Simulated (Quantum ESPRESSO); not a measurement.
# Bands by layer and vacuum level of the (110) face of hcp Be (28-atom slab), part 5 of 8

Wanted: the bands by layer, the work function or ionisation potential, and valence spectra of the (110) face of hcp Be (28-atom slab).

Quantum ESPRESSO 7.5; DFT, PBEsol, plane waves, ultrasoft GBRV pseudopotentials, scalar-relativistic.

So far, work function, upper face (eV): step 4 (planar potential and vacuum level) 4.03.

### 7. Before relaxation: self-consistent run

The unrelaxed cell shows how much of the result comes from relaxation.

The input, scf.in:

```
&control
  calculation = 'scf'
  prefix = 'pes'
  outdir = './tmp'
  pseudo_dir = './pp'
  tprnfor = .true.
/
&system
  ibrav = 0
  nat = 28
  ntyp = 1
  ecutwfc = 40.0
  ecutrho = 200.0
  occupations = 'smearing'
  nbnd = 76
  smearing = 'fd'
  degauss = 0.00367
/
&electrons
  conv_thr = 1.7e-07
  mixing_beta = 0.3
  electron_maxstep = 120
  mixing_mode = 'local-TF'
/
ATOMIC_SPECIES
Be 9.0122 be_pbesol_v1.4.uspp.F.UPF
CELL_PARAMETERS angstrom
 3.584200000 0.000000000 0.000000000
 0.000000000 3.958255711 0.000000000
 0.000000000 0.000000000 28.854450000
ATOMIC_POSITIONS crystal
Be 0.750000000 0.333333333 0.757403104
Be 0.250000000 0.666666667 0.757403104
Be 0.750000000 0.833333333 0.717802627
Be 0.250000000 0.166666667 0.717802627
Be 0.750000000 0.333333333 0.678202149
Be 0.250000000 0.666666667 0.678202149
Be 0.750000000 0.833333333 0.638601671
Be 0.250000000 0.166666667 0.638601671
Be 0.750000000 0.333333333 0.599001194
Be 0.250000000 0.666666667 0.599001194
Be 0.750000000 0.833333333 0.559400716
Be 0.250000000 0.166666667 0.559400716
Be 0.750000000 0.333333333 0.519800239
Be 0.250000000 0.666666667 0.519800239
Be 0.750000000 0.833333333 0.480199761
Be 0.250000000 0.166666667 0.480199761
Be 0.750000000 0.333333333 0.440599284
Be 0.250000000 0.666666667 0.440599284
Be 0.750000000 0.833333333 0.400998806
Be 0.250000000 0.166666667 0.400998806
Be 0.750000000 0.333333333 0.361398329
Be 0.250000000 0.666666667 0.361398329
Be 0.750000000 0.833333333 0.321797851
Be 0.250000000 0.166666667 0.321797851
Be 0.750000000 0.333333333 0.282197373
Be 0.250000000 0.666666667 0.282197373
Be 0.750000000 0.833333333 0.242596896
Be 0.250000000 0.166666667 0.242596896
K_POINTS automatic
10 10 1 0 0 0
```

Started as:

```sh
$ OMP_NUM_THREADS=1 mpirun -n 4 pw.x -nk 4 -in scf.in > scf.out
```

What it wrote:

```text
[banner, memory and clock lines left out]
Program PWSCF v.7.5 starts

          URL

     Message from routine setup:
     using ibrav=0 with symmetry is DISCOURAGED, use correct ibrav instead

     G-vector sticks info

     bravais-lattice index     =            0
     lattice parameter (alat)  =       6.7732  a.u.
     unit-cell volume          =    2762.5203 (a.u.)^3
     number of atoms/cell      =           28
     number of atomic types    =            1
     number of electrons       =       112.00
     number of Kohn-Sham states=           76
     kinetic-energy cutoff     =      40.0000  Ry
     charge density cutoff     =     200.0000  Ry
     scf convergence threshold =      1.7E-07
     mixing beta               =       0.3000
     number of iterations used =            8  local-TF  mixing
     Exchange-correlation= SLA  PW   PSX  PSC
                           (   1   4  10   8   0   0   0)

     celldm(1)=   6.773156  celldm(2)=   0.000000  celldm(3)=   0.000000
     celldm(4)=   0.000000  celldm(5)=   0.000000  celldm(6)=   0.000000

     crystal axes: (cart. coord. in units of alat)
               a(1) = (   1.000000   0.000000   0.000000 )
               a(2) = (   0.000000   1.104362   0.000000 )
               a(3) = (   0.000000   0.000000   8.050458 )

     reciprocal axes: (cart. coord. in units 2 pi/alat)
               b(1) = (  1.000000  0.000000  0.000000 )
               b(2) = (  0.000000  0.905500  0.000000 )
               b(3) = (  0.000000  0.000000  0.124217 )

     PseudoPot. # 1 for Be read from file:
     ./pp/be_pbesol_v1.4.uspp.F.UPF
     Pseudo is Ultrasoft, Zval =  4.0
     Generated by new atomic code, or converted to UPF format
     Using radial grid of  769 points,  6 beta functions with:
                l(1) =   0
                l(2) =   0
                l(3) =   0
                l(4) =   1
                l(5) =   1
                l(6) =   2
     Q(r) pseudized with 10 coefficients,  rinner =    1.000   1.000   1.000
                                                       1.000   1.000

     atomic species   valence    mass     pseudopotential
     Be                4.00     9.01220     Be( 1.00)

      8 Sym. Ops., with inversion, found ( 6 have fractional translation)

   Cartesian axes

     site n.     atom                  positions (alat units)
         1        Be     tau(   1) = (   0.7500000   0.3681208   6.0974415  )
         2        Be     tau(   2) = (   0.2500000   0.7362416   6.0974415  )
         3        Be     tau(   3) = (   0.7500000   0.9203020   5.7786396  )
         4        Be     tau(   4) = (   0.2500000   0.1840604   5.7786396  )
         5        Be     tau(   5) = (   0.7500000   0.3681208   5.4598376  )
         6        Be     tau(   6) = (   0.2500000   0.7362416   5.4598376  )
         7        Be     tau(   7) = (   0.7500000   0.9203020   5.1410357  )
         8        Be     tau(   8) = (   0.2500000   0.1840604   5.1410357  )
         9        Be     tau(   9) = (   0.7500000   0.3681208   4.8222337  )
        10        Be     tau(  10) = (   0.2500000   0.7362416   4.8222337  )
        11        Be     tau(  11) = (   0.7500000   0.9203020   4.5034317  )
        12        Be     tau(  12) = (   0.2500000   0.1840604   4.5034317  )
        13        Be     tau(  13) = (   0.7500000   0.3681208   4.1846298  )
        14        Be     tau(  14) = (   0.2500000   0.7362416   4.1846298  )
        15        Be     tau(  15) = (   0.7500000   0.9203020   3.8658278  )
        16        Be     tau(  16) = (   0.2500000   0.1840604   3.8658278  )
[...]
21        Be     tau(  21) = (   0.7500000   0.3681208   2.9094219  )
        22        Be     tau(  22) = (   0.2500000   0.7362416   2.9094219  )
        23        Be     tau(  23) = (   0.7500000   0.9203020   2.5906199  )
        24        Be     tau(  24) = (   0.2500000   0.1840604   2.5906199  )
        25        Be     tau(  25) = (   0.7500000   0.3681208   2.2718180  )
        26        Be     tau(  26) = (   0.2500000   0.7362416   2.2718180  )
        27        Be     tau(  27) = (   0.7500000   0.9203020   1.9530160  )
        28        Be     tau(  28) = (   0.2500000   0.1840604   1.9530160  )

     number of k points=    36  Fermi-Dirac smearing, width (Ry)=  0.0037
                       cart. coord. in units 2pi/alat
        k(    1) = (   0.0000000   0.0000000   0.0000000), wk =   0.0200000
        k(    2) = (   0.0000000   0.0905500   0.0000000), wk =   0.0400000
        k(    3) = (   0.0000000   0.1811000   0.0000000), wk =   0.0400000
        k(    4) = (   0.0000000   0.2716500   0.0000000), wk =   0.0400000
        k(    5) = (   0.0000000   0.3621999   0.0000000), wk =   0.0400000
        k(    6) = (   0.0000000  -0.4527499   0.0000000), wk =   0.0200000
        k(    7) = (   0.1000000   0.0000000   0.0000000), wk =   0.0400000
        k(    8) = (   0.1000000   0.0905500   0.0000000), wk =   0.0800000
        k(    9) = (   0.1000000   0.1811000   0.0000000), wk =   0.0800000
        k(   10) = (   0.1000000   0.2716500   0.0000000), wk =   0.0800000
        k(   11) = (   0.1000000   0.3621999   0.0000000), wk =   0.0800000
        k(   12) = (   0.1000000  -0.4527499   0.0000000), wk =   0.0400000
        k(   13) = (   0.2000000   0.0000000   0.0000000), wk =   0.0400000
        k(   14) = (   0.2000000   0.0905500   0.0000000), wk =   0.0800000
        k(   15) = (   0.2000000   0.1811000   0.0000000), wk =   0.0800000
        k(   16) = (   0.2000000   0.2716500   0.0000000), wk =   0.0800000
[...]
k(   29) = (   0.4000000   0.3621999   0.0000000), wk =   0.0800000
        k(   30) = (   0.4000000  -0.4527499   0.0000000), wk =   0.0400000
        k(   31) = (  -0.5000000   0.0000000   0.0000000), wk =   0.0200000
        k(   32) = (  -0.5000000   0.0905500   0.0000000), wk =   0.0400000
        k(   33) = (  -0.5000000   0.1811000   0.0000000), wk =   0.0400000
        k(   34) = (  -0.5000000   0.2716500   0.0000000), wk =   0.0400000
        k(   35) = (  -0.5000000   0.3621999   0.0000000), wk =   0.0400000
        k(   36) = (  -0.5000000  -0.4527499   0.0000000), wk =   0.0200000

     Dense  grid:   131919 G-vectors     FFT dimensions: (  32,  36, 250)

     Smooth grid:    94395 G-vectors     FFT dimensions: (  30,  32, 225)

     Initial potential from superposition of free atoms

     starting charge     111.9955, renormalised to     112.0000

     negative rho (up, down):  1.560E-04 0.000E+00
     Starting wfcs are  140 randomized atomic wfcs

[...]
4.4160   4.5807   5.5761   5.7579   5.8550   5.8562   6.1913   6.6792
     6.7605   6.7852   7.0979   7.5203

          k = 0.0000 0.0905 0.0000 ( 11831 PWs)   bands (ev):

   -96.6938 -96.6938 -96.6854 -96.6854 -96.0605 -96.0529 -96.0450 -96.0413
   -96.0386 -96.0373 -96.0359 -96.0340 -96.0336 -96.0330 -96.0312 -96.0309
   -96.0145 -96.0145 -96.0021 -96.0020 -95.9994 -95.9994 -95.9973 -95.9971
   -95.7433 -95.7433 -95.7348 -95.7348  -8.0502  -7.7046  -7.1674  -6.4405
    -5.5415  -4.4687  -3.2455  -2.5435  -2.1587  -1.9408  -1.5448  -1.1353
    -0.8841  -0.7120  -0.4590  -0.0542   0.0507   0.7305   0.8281   1.0753
     1.0867   1.3677   1.6563   1.9138   2.3891   2.4617   2.5603   3.1990
[...]
6.7509   6.8603   6.8999   6.9122

          k = 0.0000 0.1811 0.0000 ( 11771 PWs)   bands (ev):

[...]
6.4034   7.0045   7.0657   7.1893

          k = 0.0000 0.2716 0.0000 ( 11803 PWs)   bands (ev):

[...]
6.5895   6.8982   7.4168   7.4620

          k = 0.0000 0.3622 0.0000 ( 11783 PWs)   bands (ev):

[...]
7.2818   7.2936   7.6048   8.2472

          k = 0.0000-0.4527 0.0000 ( 11776 PWs)   bands (ev):

[...]
6.9931   6.9932   8.7434   8.7435

          k = 0.1000 0.0000 0.0000 ( 11821 PWs)   bands (ev):

[...]
6.6474   6.7539   7.1157   7.4901

          k = 0.1000 0.0905 0.0000 ( 11815 PWs)   bands (ev):

[...]
6.6303   6.9969   7.1500   7.2770

          k = 0.1000 0.1811 0.0000 ( 11786 PWs)   bands (ev):

[...]
6.7119   7.2457   7.2694   7.3990

          k = 0.1000 0.2716 0.0000 ( 11780 PWs)   bands (ev):

[...]
6.6587   7.2226   7.6280   7.6536

          k = 0.1000 0.3622 0.0000 ( 11781 PWs)   bands (ev):

[...]
7.6150   7.6559   7.7657   8.3686

          k = 0.1000-0.4527 0.0000 ( 11766 PWs)   bands (ev):

[...]
7.3914   7.3914   8.3014   8.3014

          k = 0.2000 0.0000 0.0000 ( 11790 PWs)   bands (ev):

[...]
6.8848   7.0437   7.0456   7.3089

          k = 0.2000 0.0905 0.0000 ( 11798 PWs)   bands (ev):

[...]
7.0576   7.1030   7.3514   7.3793

          k = 0.2000 0.1811 0.0000 ( 11804 PWs)   bands (ev):

[...]
7.0450   7.3603   7.4391   7.4997

          k = 0.2000 0.2716 0.0000 ( 11796 PWs)   bands (ev):

[...]
7.1369   7.1918   7.5387   8.0365

          k = 0.2000 0.3622 0.0000 ( 11760 PWs)   bands (ev):

[...]
k = 0.2000-0.4527 0.0000 ( 11744 PWs)   bands (ev):

[...]
k = 0.3000 0.0000 0.0000 ( 11846 PWs)   bands (ev):

[...]
k = 0.3000 0.0905 0.0000 ( 11820 PWs)   bands (ev):

[...]
k = 0.3000 0.1811 0.0000 ( 11847 PWs)   bands (ev):

[...]
k = 0.3000 0.2716 0.0000 ( 11807 PWs)   bands (ev):

[...]
k = 0.3000 0.3622 0.0000 ( 11772 PWs)   bands (ev):

[...]
k = 0.3000-0.4527 0.0000 ( 11748 PWs)   bands (ev):

[...]
k = 0.4000 0.0000 0.0000 ( 11854 PWs)   bands (ev):

[...]
k = 0.4000 0.0905 0.0000 ( 11846 PWs)   bands (ev):

[...]
k = 0.4000 0.1811 0.0000 ( 11845 PWs)   bands (ev):

[...]
k = 0.4000 0.2716 0.0000 ( 11815 PWs)   bands (ev):

[...]
k = 0.4000 0.3622 0.0000 ( 11766 PWs)   bands (ev):

[...]
8.8085   8.9339   9.1990   9.3470

          k = 0.4000-0.4527 0.0000 ( 11786 PWs)   bands (ev):

[...]
9.2520   9.2520   9.9331   9.9331

          k =-0.5000 0.0000 0.0000 ( 11830 PWs)   bands (ev):

[...]
6.8535   6.8535   7.4070   7.4070

          k =-0.5000 0.0905 0.0000 ( 11872 PWs)   bands (ev):

[...]
7.1934   7.1934   7.3670   7.3670

          k =-0.5000 0.1811 0.0000 ( 11860 PWs)   bands (ev):

[...]
7.7024   7.7024   8.0619   8.0619

          k =-0.5000 0.2716 0.0000 ( 11814 PWs)   bands (ev):

[...]
7.8902   7.8902   8.5343   8.5343

          k =-0.5000 0.3622 0.0000 ( 11766 PWs)   bands (ev):

[...]
9.2396   9.2396   9.5181   9.5184

          k =-0.5000-0.4527 0.0000 ( 11712 PWs)   bands (ev):

[...]
-96.0392 -96.0392 -96.0392 -96.0392 -96.0354 -96.0354 -96.0354 -96.0354
   -96.0049 -96.0049 -96.0049 -96.0049 -96.0021 -96.0021 -96.0021 -96.0021
   -95.7390 -95.7390 -95.7390 -95.7390  -4.1910  -4.1910  -4.1910  -4.1910
    -3.8472  -3.8472  -3.8472  -3.8472  -3.3232  -3.3232  -3.3232  -3.3232
    -2.6399  -2.6399  -2.6399  -2.6399  -1.8511  -1.8511  -1.8511  -1.8511
    -1.0568  -1.0568  -1.0568  -1.0568   0.0401   0.0401   0.0401   0.0401
     3.7457   3.7457   3.7457   3.7457   5.1717   5.1717   5.1717   5.1717
     6.5542   6.5542   6.5542   6.5542   8.1000   8.1000   8.1000   8.1000
     9.5460   9.5460   9.5460   9.5460

     the Fermi energy is     2.9735 ev

!    total energy              =    -786.46108157 Ry
     estimated scf accuracy    <       0.00000009 Ry
     smearing contrib. (-TS)   =      -0.00134086 Ry
     internal energy E=F+TS    =    -786.45974070 Ry

     The total energy is F=E-TS. E is the sum of the following terms:
     one-electron contribution =   -6046.73900821 Ry
     hartree contribution      =    2911.80611571 Ry
     xc contribution           =    -138.34715137 Ry
     ewald contribution        =    2486.82030317 Ry

     convergence has been achieved in  15 iterations

     Forces acting on atoms (cartesian axes, Ry/au):

     atom    1 type  1   force =     0.00000000   -0.00622068   -0.02265788
     atom    2 type  1   force =     0.00000000    0.00622068   -0.02265788
     atom    3 type  1   force =     0.00000000    0.00334157    0.01185905
     atom    4 type  1   force =     0.00000000   -0.00334157    0.01185905
     atom    5 type  1   force =    -0.00000000    0.00250363    0.00829093
     atom    6 type  1   force =     0.00000000   -0.00250363    0.00829093
     atom    7 type  1   force =     0.00000000   -0.00122982   -0.00179562
     atom    8 type  1   force =     0.00000000    0.00122982   -0.00179562
     atom    9 type  1   force =     0.00000000    0.00092975   -0.00302228
     atom   10 type  1   force =    -0.00000000   -0.00092975   -0.00302228
     atom   11 type  1   force =    -0.00000000   -0.00007133    0.00078477
     atom   12 type  1   force =     0.00000000    0.00007133    0.00078477
     atom   13 type  1   force =    -0.00000000   -0.00024728    0.00171102
     atom   14 type  1   force =     0.00000000    0.00024728    0.00171102
     atom   15 type  1   force =     0.00000000   -0.00024728   -0.00171102
     atom   16 type  1   force =     0.00000000    0.00024728   -0.00171102
[...]
atom   21 type  1   force =    -0.00000000   -0.00122982    0.00179562
     atom   22 type  1   force =     0.00000000    0.00122982    0.00179562
     atom   23 type  1   force =     0.00000000    0.00250363   -0.00829093
     atom   24 type  1   force =     0.00000000   -0.00250363   -0.00829093
     atom   25 type  1   force =    -0.00000000    0.00334157   -0.01185905
     atom   26 type  1   force =     0.00000000   -0.00334157   -0.01185905
     atom   27 type  1   force =     0.00000000   -0.00622068    0.02265788
     atom   28 type  1   force =    -0.00000000    0.00622068    0.02265788

     Total force =     0.056471     Total SCF correction =     0.000671

     XML data file, charge density, pseudopotentials, collected wavefunctions

                                        0.00s GPU  (     817 calls)
```

Wall time 6.9 min (4 MPI ranks of Arm Neoverse V1, shared host); 28 min of CPU time.

Numbers from this step:

```
free energy  : -10700.3481 eV
Fermi energy : 2.974 eV
```

### 8. Before relaxation: planar potential

pp.x writes the bare plus Hartree potential and average.x takes its planar mean, whose flat part in the vacuum is the vacuum level.

The input, pp.in:

```
&inputpp
  prefix = 'pes'
  outdir = './tmp'
  filplot = 'v.dat'
  plot_num = 11
/
```

The input, average.in:

```
1
v.dat
1.0
400
3
3.779
```

Started as:

```sh
$ OMP_NUM_THREADS=1 pp.x -in pp.in > pp.out
$ OMP_NUM_THREADS=1 average.x < average.in > average.out
```

What it wrote:

```text
[banner, memory and clock lines left out]
Program POST-PROC v.7.5 starts

          URL

     ./tmp/pes.save/

     IMPORTANT: XC functional enforced from input :
     Exchange-correlation= PBESOL
                           (   1   4  10   8   0   0   0)
     Any further DFT definition will be discarded
     Please, verify this is what you really want

     G-vector sticks info

     negative rho (up, down):  1.209E-04 0.000E+00

     Calling punch_plot, plot_num =  11
     Writing data to file  v.dat
     Message from routine chdens:
     namelist plot not found or invalid, exiting
```

Run time: 1.9 s. Hardware: 1 MPI rank.

Numbers from this step:

```
work function, upper face : 4.002 eV
work function, lower face : 4.002 eV
```

From the Fermi level. Table of planar mean, electrostatic potential by z:

| z (Å) | planar mean, electrostatic potential (eV) |
| --- | --- |
| 0 | 4.00 |
| 2 | 4.00 |
| 4 | 3.98 |
| 6 | 1.83 |
| 8 | -5.40 |
| 10 | -5.73 |
| 12 | -5.75 |
| 14 | -5.72 |
| 16 | -5.70 |
| 18 | -5.75 |
| 20 | -5.66 |
| 22 | -4.69 |
| 24 | 3.86 |
| 26 | 4.00 |
| 28 | 4.00 |

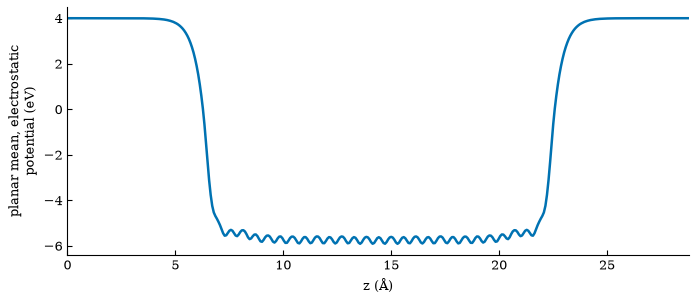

Planar mean, electrostatic potential, plotted against z.

[end of part 5 of 8]

[Logs are printed without paths, hosts, clocks, repeated set-up lines and the standing remarks that a program may print on its own settings, such as how far it seeks lower states.]

[Hosts, paths, dates, database ids (printed as entryN), source tags and the programs' standing remarks are cut or masked in the printed files.]

[Maps of the electrostatic potential energy from the unnamed code leave out the sawtooth potential of an applied field or a dipole correction, so their vacuum need not be flat; work functions include it.]
